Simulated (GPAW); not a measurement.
# Energy-loss spectra of BN at finite momentum

Wanted: the plasmon energy of BN and how it moves with q. The cell comes from an older database entry, whose edges can differ from later determinations, mostly by under a per cent.

Main program and level: GPAW 26.7.0; DFT, LDA, plane-wave PAW (GPAW data sets), scalar-relativistic, RPA, finite momentum transfer.

The database entry behind the starting cell differs from later determinations by our own check (about 0.3 % short, minor phase), so it need not match the best structure at ambient conditions.

### 1. The structure

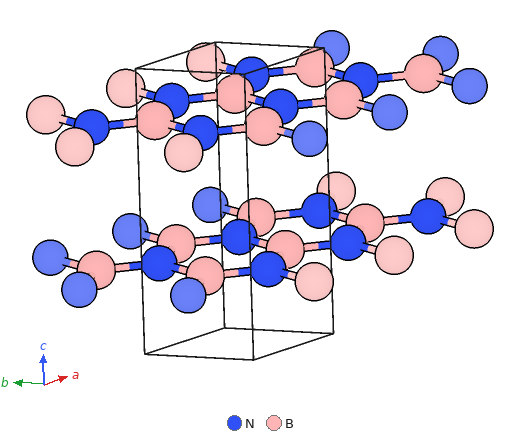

Start, viewed from a free direction; nitrogen blue, boron pink. 3×2×1 cells are drawn. Some periodic images of atoms are drawn too.

As a file:

```cif
data_structure
_symmetry_space_group_name_H-M 'P6_3/mmc'
_symmetry_Int_Tables_number 194
_cell_length_a 2.4982
_cell_length_b 2.4982
_cell_length_c 6.6357
_cell_angle_alpha 90.000
_cell_angle_beta 90.000
_cell_angle_gamma 120.000
_cell_volume 35.87
loop_
_atom_site_label
_atom_site_type_symbol
_atom_site_symmetry_multiplicity
_atom_site_Wyckoff_symbol
_atom_site_fract_x
_atom_site_fract_y
_atom_site_fract_z
_atom_site_occupancy
N1 N 2 d 0.66667 0.33333 0.25000 1
B1 B 2 c 0.66667 0.33333 0.75000 1
```

### 2. Bands for the response

The response needs many more empty bands than the density does.

This step: DFT, LDA, plane-wave PAW (GPAW data sets), scalar-relativistic, bands at fixed density (GPAW 26.7.0).

nscf.py reads:

```python
from ase.dft.bandgap import bandgap
from gpaw import GPAW, FermiDirac

calc = GPAW('gs.gpw').fixed_density(kpts={'size': (15, 15, 5), 'gamma': True}, nbands=43, convergence={'bands': 37},
                                    occupations=FermiDirac(0.001), txt='nscf.txt')
print('gap (eV)', bandgap(calc, output=None)[0])
print('direct gap (eV)', bandgap(calc, direct=True, output=None)[0])
print('top band over the Fermi level (eV)', min(calc.get_eigenvalues(kpt=k)[36] for k in range(len(calc.get_ibz_k_points()))) - calc.get_fermi_level())
calc.write('full.gpw', mode='all')
```

Command:

```sh
$ OMP_NUM_THREADS=1 python nscf.py
```

Numbers of over 12 decimals in the logs are rounded to 6 here.

Output:

```text
Diagonalizing LCAO Hamiltonian
Converting LCAO to pw mode
convergence criteria:
- Maximum integral of absolute [eigenst]ate change: 4e-08 eV^2 / valence electron
maximum number of iterations: 150

SCF iterations
|iter     |      energy | eigst |  dens |
|iter:   1||             | +3.58 |       |
|iter:   2||             | +2.30 |       |
|iter:   3||             | +1.30 |       |
[...]
|iter:  12||             | -6.39 |       |
|iter:  13||             | -7.09 |       |
|iter:  14||             | -7.62c|       |
SCF steps: 14
  __  _  _
 | _ |_)|_||  |
 |__||  | ||/\| - 26.7.0

Versions:
  Python: 3.12.14
  ASE:    3.29.0
  Numpy:  2.5.5
  Scipy:  1.18.1
  Libxc:  7.0.0

Input parameters:
  mode=PW(ecut=500.0),
  convergence={'bands': 37},
  gpts=array([14, 14, 35]),
  kpts=MonkhorstPack(size=(15, 15, 5), gamma=True),
  maxiter=150,
  nbands=43,
  occupations=Occupations(name='fermi-dirac', width=0.001, fixmagmom=False),
  parallel={},
  xc=XC(name='LDA')

--- standard output ---
gap (eV) 4.081277
direct gap (eV) 4.503859
top band over the Fermi level (eV) 38.129135
```

The job ended after 96 s (1 thread of Arm Neoverse V2, shared host; peak memory 0.24 GiB).

This step gave:

| Item | Value |
| --- | --- |
| gap on the k-mesh | 4.081 eV |
| direct gap on the mesh | 4.504 eV |

### 3. Loss at finite momentum

The inverse dielectric function at finite momentum is what electrons and inelastic X-rays measure.

This step: DFT, LDA, plane-wave PAW (GPAW data sets), scalar-relativistic, RPA, finite momentum transfer (GPAW 26.7.0).

eels.py reads:

```python
import numpy as np
from gpaw.response.df import DielectricFunction

df = DielectricFunction('full.gpw', frequencies={'type': 'nonlinear', 'domega0': 0.03, 'omega2': 8},
                        ecut=50,
                        eta=0.15,
                        nbands=37,
                        txt='df.txt')
for i, q_c in enumerate([[0.0666666667, 0.0000000000, 0.0000000000], [0.1333333333, 0.0000000000, 0.0000000000], [0.2000000000, 0.0000000000, 0.0000000000], [0.2666666667, 0.0000000000, 0.0000000000], [0.3333333333, 0.0000000000, 0.0000000000], [0.4000000000, 0.0000000000, 0.0000000000]]):
    df.get_eels_spectrum(xc='RPA', q_c=np.array(q_c), filename=f'eels_{i}.csv')
```

Command:

```sh
$ OMP_NUM_THREADS=1 python eels.py
```

Output:

```text
Using integrator: PointIntegrator
NonLinearFrequencyDescriptor(from 0.000 to 64.819 eV, 497 points)
Nonperiodic BCs:  [False False False]
Using integrator: PointIntegrator
NonLinearFrequencyDescriptor(from 0.000 to 64.819 eV, 497 points)
Nonperiodic BCs:  [False False False]

Calculating chi0 body with:
    Ground state adapter containing:
    Number of spins: 1
    Number of kpoints: 1125
    Number of irreducible kpoints: 119
    Number of completely occupied states: 8
    Number of partially occupied states: 8

    Linear response parametrization:
    q_c: [0.0666666667, 0.0, 0.0]
    Number of frequency points: 497
    Planewave cutoff: 50.0
    Number of bands: 37
    Number of planewaves: 35
    Broadening (eta): 0.15

Integrating chi0 body.

Symmetries of q_c:
    Direct symmetries (Uq -> q): 2
    Indirect symmetries (TUq -> q): 0
In total 2 allowed symmetries.

600 groups of equivalent kpoints. 46.666667% reduction.

Integral kind: spectral function
```

It took 1.7 min on 1 thread; peak memory 0.23 GiB.

Numbers from this step:

* centre of weight of the strongest loss peak in the window: 27.03 eV

The loss function −Im 1/ε(q,E) has structure finer than the step of the table below, so its rows give means over 2.5 eV, whole bins alone (the curve runs from 0 to 36 eV). Peaks (eV: height): q = 0.19 Å⁻¹ 8.21: 0.635, 28.00: 2.76; q = 0.39 Å⁻¹ 8.27: 0.626, 28.00: 2.64; q = 0.58 Å⁻¹ 8.77: 0.634, 28.18: 2.28; q = 0.77 Å⁻¹ 9.55: 0.613, 28.36: 1.92; q = 0.97 Å⁻¹ 10.17: 0.550, 27.64: 1.61.

The momentum lies along (0.87, 0.50, 0.00). Table of loss function −Im 1/ε(q,E) by energy loss; means over each step:

| energy loss (eV) | q = 0.19 Å⁻¹ | q = 0.39 Å⁻¹ | q = 0.58 Å⁻¹ | q = 0.77 Å⁻¹ | q = 0.97 Å⁻¹ | q = 1.16 Å⁻¹ |
| --- | --- | --- | --- | --- | --- | --- |
| 2.5 | 0.00337 | 0.00302 | 0.00268 | 0.00237 | 0.00209 | 0.00188 |
| 5.0 | 0.0539 | 0.0479 | 0.0424 | 0.0365 | 0.0287 | 0.0243 |
| 7.5 | 0.409 | 0.364 | 0.268 | 0.180 | 0.172 | 0.170 |
| 10.0 | 0.167 | 0.214 | 0.308 | 0.380 | 0.334 | 0.276 |
| 12.5 | 0.0694 | 0.0774 | 0.0860 | 0.102 | 0.134 | 0.163 |
| 15.0 | 0.193 | 0.174 | 0.157 | 0.144 | 0.143 | 0.145 |
| 17.5 | 0.365 | 0.340 | 0.299 | 0.256 | 0.215 | 0.189 |
| 20.0 | 0.591 | 0.521 | 0.439 | 0.364 | 0.314 | 0.283 |
| 22.5 | 1.04 | 0.964 | 0.857 | 0.699 | 0.540 | 0.395 |
| 25.0 | 1.83 | 1.68 | 1.44 | 1.17 | 0.912 | 0.683 |
| 27.5 | 2.48 | 2.29 | 2.02 | 1.76 | 1.49 | 1.22 |
| 30.0 | 1.30 | 1.36 | 1.36 | 1.29 | 1.15 | 1.09 |
| 32.5 | 0.632 | 0.755 | 0.933 | 1.13 | 1.16 | 1.15 |

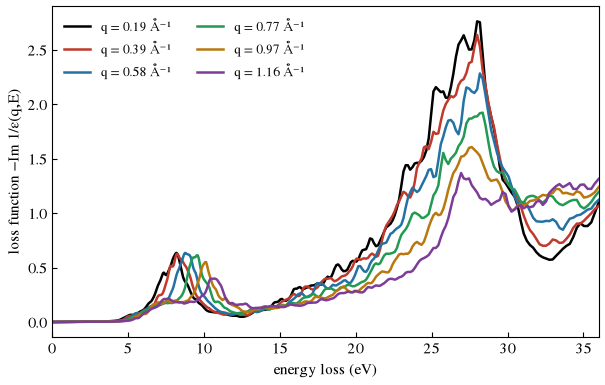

Loss function −Im 1/ε(q,E) against energy loss.

### 4. Results

| Property | Result |
| --- | --- |
| centre of weight of the strongest loss peak in the window (loss at finite momentum, q = 0.19 per Å) | 27.0 eV |

At q = 0.19 Å⁻¹ the loss function has distinct maxima near 8.2 eV, 27.1 eV and 28.1 eV. Loss at finite momentum: the centre of weight of the main loss peak, taken over the points above half height, moves from 27.0 eV at q = 0.19 Å⁻¹ to 27.4 eV at 0.58 Å⁻¹. Heights and fine structure depend on the k-mesh and the broadening typed. The window ends at 36 eV, and stronger loss can lie above it. Excitons are missing, and the LDA gap sets the onset of loss too low as a rule.

[Machine, clock and banner lines and Python warnings are left out of the logs.]

[Logs are printed without paths, hosts, clocks, repeated set-up lines and the standing remarks that a program may print on its own settings, such as how far it seeks lower states.]

[Hosts, paths, dates, database ids (printed as entryN), source tags and the programs' standing remarks are cut or masked in the printed files.]
